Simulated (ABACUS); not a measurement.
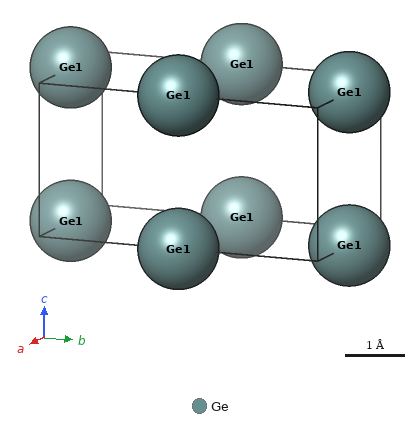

The input geometry (spheres-only view of the cell 2 times as large as that of the calculation, set on its symmetry axes, seen slightly off an axis; atoms are numbered from 1 in the order of the input). An atom can appear more than once, as a periodic image.

Run report: Ge, tune calculation (part 1 of 2)

- system: Ge (Cmmm, 1 atom in the cell)
- method: Kohn-Sham DFT of a periodic cell, PBE, PseudoDojo NC SR 0.5 PBE standard, no spin polarisation (ABACUS 3.10.1)

The structure derives from a Materials Project entry. It belongs to a series of runs on one base structure; here: symmetry: 0.

**Input file**
```
INPUT_PARAMETERS
suffix              Ge
calculation         scf
basis_type          lcao
pseudo_dir          ./
orbital_dir         ./
symmetry            0
dft_functional      pbe
ecutwfc             100
pseudo_rcut         7
nspin               1
nbands              11
ks_solver           genelpa
smearing_method     fd
smearing_sigma      0.00734986
scf_thr             1e-07
scf_nmax            60
mixing_type         broyden
mixing_beta         0.7
cal_force           1
cal_stress          1
out_mul             1
```

**File STRU**
```
ATOMIC_SPECIES
Ge 72.6300 Ge.upf

NUMERICAL_ORBITAL
Ge_confined-atom_7au_3s3p3d1f.orb

LATTICE_CONSTANT
1.8897261246

LATTICE_VECTORS
1.3971490000 -2.6005160000 0.0000000000
1.3971490000 2.6005160000 0.0000000000
0.0000000000 0.0000000000 2.6982310000

ATOMIC_POSITIONS
Direct

Ge
0.0
1
0.5000000000 0.5000000000 0.0000000000 1 1 1
```

**File KPT**
```
K_POINTS
0
Gamma
5 5 4 0 0 0
```

Run on 4 threads of AMD EPYC (Zen 3), 32 GiB of memory available, shared host.

Launched with:
```bash
OMP_NUM_THREADS=1 mpirun -np 4 abacus > log
```

**Log**
```
ABACUS v3.10.1

               Atomic-orbital Based Ab-initio Computation at UStc

 ------------------------------------------------------------------------------------

 READING GENERAL INFORMATION
                           global_out_dir = OUT.Ge/
                           global_in_card = INPUT
                               pseudo_dir = ./
                              orbital_dir = ./
                                    DSIZE = 4
                                    GSIZE = 1

 READING UNITCELL INFORMATION
                                    ntype = 1
                  lattice constant (Bohr) = 1.88973
              lattice constant (Angstrom) = 1

 READING ATOM TYPE 1
                               atom label = Ge
                      L=0, number of zeta = 3
                      L=1, number of zeta = 3
                      L=2, number of zeta = 3
                      L=3, number of zeta = 1
             number of atom for this type = 1

                        TOTAL ATOM NUMBER = 1
DIRECT COORDINATES
    atom                   x                   y                   z     mag                  vx                  vy                  vz
taud_Ge1            0.5000000000        0.5000000000        0.0000000000  0.0000        0.0000000000        0.0000000000        0.0000000000

                          Volume (Bohr^3) = 132.315
                             Volume (A^3) = 19.607

 Lattice vectors: (Cartesian coordinate: in unit of a_0)
             +1.39715            -2.60052                  +0
             +1.39715            +2.60052                  +0
                   +0                  +0            +2.69823
 Reciprocal vectors: (Cartesian coordinate: in unit of 2 pi/a_0)
            +0.357872            -0.19227                  +0
            +0.357872            +0.19227                  -0
                   -0                  -0           +0.370613
 The esolver type has been set to : ksdft_lcao

                PAO radial cut off (Bohr) = 7

 Read in pseudopotential file is Ge.upf
                     pseudopotential type = NC
          exchange-correlation functional = PBE
                 nonlocal core correction = 1
                        valence electrons = 14
                                     lmax = 2
                           number of zeta = 3
                     number of projectors = 6
                           L of projector = 0
                           L of projector = 0
                           L of projector = 1
                           L of projector = 1
                           L of projector = 2
                           L of projector = 2
     initial pseudo atomic orbital number = 9

 SETUP THE ELECTRONS NUMBER
            electron number of element Ge = 14
      total electron number of element Ge = 14
            AUTOSET number of electrons:  = 14
                           occupied bands = 7
                                   NLOCAL = 34
                                   NBANDS = 11
                                   NBANDS = 11
                                   NLOCAL = 34

%%%%%%%%%%%%%%%%%%%%%%%%%%%%%%%%%%%%%%%%%%%%%%%%%%%%%%%%%%%%%%%%%%%%%%%%%%%%%%%%%%%%%%%%%%%%%%%%%%%%%%%%%%
 Warning: the number of valence electrons in pseudopotential > 4 for Ge: [Ar] 3d10 4s2 4p2
 Pseudopotentials with additional electrons can yield (more) accurate outcomes, but may be less efficient.
 If you're confident that your chosen pseudopotential is appropriate, you can safely ignore this warning.
%%%%%%%%%%%%%%%%%%%%%%%%%%%%%%%%%%%%%%%%%%%%%%%%%%%%%%%%%%%%%%%%%%%%%%%%%%%%%%%%%%%%%%%%%%%%%%%%%%%%%%%%%%

 SETUP THE PLANE WAVE BASIS
 energy cutoff for charge/potential (unit:Ry) = 400
            fft grid for charge/potential = [ 36, 36, 36 ]
                        fft grid division = [ 3, 3, 3 ]
        big fft grid for charge/potential = [ 12, 12, 12 ]
                                     nbxx = 432
                                     nrxx = 11664

 SETUP PLANE WAVES FOR CHARGE/POTENTIAL
                    number of plane waves = 17779
                         number of sticks = 819

 PARALLEL PW FOR CHARGE/POTENTIAL
     PROC   COLUMNS(POT)             PW
        1            204           4444
        2            205           4445
        3            205           4445
        4            205           4445
 --------------- sum -------------------
        4            819          17779
                            number of |g| = 1623
                                  max |g| = 36.1679
                                  min |g| = 0

----------- Double Check Mixing Parameters Begin ------------
mixing_type: broyden
mixing_beta: 0.7
mixing_gg0: 1
mixing_gg0_min: 0.1
mixing_ndim: 8
----------- Double Check Mixing Parameters End ------------

 SETUP K-POINTS
                                    nspin = 1
                   Input type of k points = Monkhorst-Pack(Gamma)
                                   nkstot = 100
                               nkstot_ibz = 51
K-POINTS REDUCTION ACCORDING TO SYMMETRY
     IBZ    DIRECT_X    DIRECT_Y    DIRECT_Z  WEIGHT  ibz2bz
       1  0.00000000  0.00000000  0.00000000  0.0100       0
       2  0.20000000  0.00000000  0.00000000  0.0200       1
       3  0.40000000  0.00000000  0.00000000  0.0200       2
       4  0.00000000  0.20000000  0.00000000  0.0200       5
       5  0.20000000  0.20000000  0.00000000  0.0200       6
       6  0.40000000  0.20000000  0.00000000  0.0200       7
       7  0.40000000 -0.20000000  0.00000000  0.0200       8
       8 -0.20000000  0.20000000  0.00000000  0.0200       9
       9  0.00000000  0.40000000  0.00000000  0.0200      10
      10  0.20000000  0.40000000  0.00000000  0.0200      11
      11  0.40000000  0.40000000  0.00000000  0.0200      12
      12 -0.40000000  0.40000000  0.00000000  0.0200      13
      13 -0.20000000  0.40000000  0.00000000  0.0200      14
      14  0.00000000  0.00000000  0.25000000  0.0200      25
      15  0.20000000  0.00000000  0.25000000  0.0200      26
      16  0.40000000  0.00000000  0.25000000  0.0200      27
      17  0.40000000  0.00000000 -0.25000000  0.0200      28
      18 -0.20000000  0.00000000  0.25000000  0.0200      29
      19  0.00000000  0.20000000  0.25000000  0.0200      30
      20  0.20000000  0.20000000  0.25000000  0.0200      31
      21  0.40000000  0.20000000  0.25000000  0.0200      32
      22 -0.40000000  0.20000000  0.25000000  0.0200      33
      23 -0.20000000  0.20000000  0.25000000  0.0200      34
      24  0.00000000  0.40000000  0.25000000  0.0200      35
      25  0.20000000  0.40000000  0.25000000  0.0200      36
      26  0.40000000  0.40000000  0.25000000  0.0200      37
      27 -0.40000000  0.40000000  0.25000000  0.0200      38
      28 -0.20000000  0.40000000  0.25000000  0.0200      39
      29  0.00000000  0.40000000 -0.25000000  0.0200      40
      30  0.20000000 -0.40000000  0.25000000  0.0200      41
[... 21 further k points ...]

                               nkstot now = 51
[... K-POINTS DIRECT COORDINATES: 51 rows ...]

           k-point number in this process = 51
       minimum distributed K point number = 51

[... K-POINTS CARTESIAN COORDINATES: 51 rows ...]

[... K-POINTS DIRECT COORDINATES: 51 rows ...]

 SETUP PLANE WAVES FOR WAVE FUNCTIONS
     energy cutoff for wavefunc (unit:Ry) = 100
              fft grid for wave functions = [ 36, 36, 36 ]
                    number of plane waves = 3083
                         number of sticks = 253

 PARALLEL PW FOR WAVE FUNCTIONS
     PROC   COLUMNS(POT)             PW
        1             63            771
        2             64            772
        3             63            771
        4             63            769
 --------------- sum -------------------
        4            253           3083

 SET NONLOCAL PSEUDOPOTENTIAL PROJECTORS
 max number of nonlocal projetors among all species is 6

 -------------------------------------------
 SELF-CONSISTENT
 -------------------------------------------

 SETUP SEARCHING RADIUS FOR PROGRAM TO SEARCH ADJACENT ATOMS
                  longest orb rcut (Bohr) = 7
   longest nonlocal projector rcut (Bohr) = 1.94
                     search radius (Bohr) = 17.9
              searching radius is (Bohr)) = 17.9
         searching radius unit is (Bohr)) = 1.89
                         PeriodicBoundary = 1
                        Radius(unit:lat0) = 9.46
                                   glayer = [ 5, 5, 5 ]
                             glayer_minus = [ 4, 4, 4 ]

Find the coordinate range of the input atom(unit:lat0).
                                  min_tau = [ -9.78, -20.8, -10.8 ]
                                  max_tau = [ 12.6, 20.8, 10.8 ]
                                BoxNumber = [ 9, 9, 9 ]

 SETUP EXTENDED REAL SPACE GRID FOR GRID INTEGRATION
                          real space grid = [ 36, 36, 36 ]
                 big cell numbers in grid = [ 12, 12, 12 ]
             meshcell numbers in big cell = [ 3, 3, 3 ]
                        extended fft grid = [ 19, 19, 17 ]
                dimension of extened grid = [ 51, 51, 47 ]
                            UnitCellTotal = 125
              Atom number in sub-FFT-grid = 1
    Local orbitals number in sub-FFT-grid = 34
                                ParaV.nnr = 27455
                                 init_chg = atomic

 LCAO ALGORITHM --------------- ION=   1  ELEC=   1--------------------------------

 Density error is 0.0172037199814
----------------------------------------------------------
     Energy           Rydberg                 eV
----------------------------------------------------------
 E_KohnSham     -178.6151812923      -2430.1842148788
 E_Harris       -179.1456761194      -2437.4019672861
 E_Fermi        0.8609624406         11.7139949559
----------------------------------------------------------

 LCAO ALGORITHM --------------- ION=   1  ELEC=   2--------------------------------

 Density error is 0.00564556276618
----------------------------------------------------------
     Energy           Rydberg                 eV
----------------------------------------------------------
 E_KohnSham     -178.6156335811      -2430.1903685830
 E_Harris       -178.6566729482      -2430.7487378181
 E_Fermi        0.8571454032         11.6620614986
----------------------------------------------------------

 LCAO ALGORITHM --------------- ION=   1  ELEC=   3--------------------------------

 Density error is 0.00156696067614
----------------------------------------------------------
     Energy           Rydberg                 eV
----------------------------------------------------------
 E_KohnSham     -178.6156438658      -2430.1905085142
 E_Harris       -178.6144211208      -2430.1738722142
 E_Fermi        0.8568807118         11.6584601873
----------------------------------------------------------

 LCAO ALGORITHM --------------- ION=   1  ELEC=   4--------------------------------

 Density error is 0.00010976295908
----------------------------------------------------------
     Energy           Rydberg                 eV
----------------------------------------------------------
 E_KohnSham     -178.6156442094      -2430.1905131882
 E_Harris       -178.6139188020      -2430.1670378160
 E_Fermi        0.8569763849         11.6597618860
```
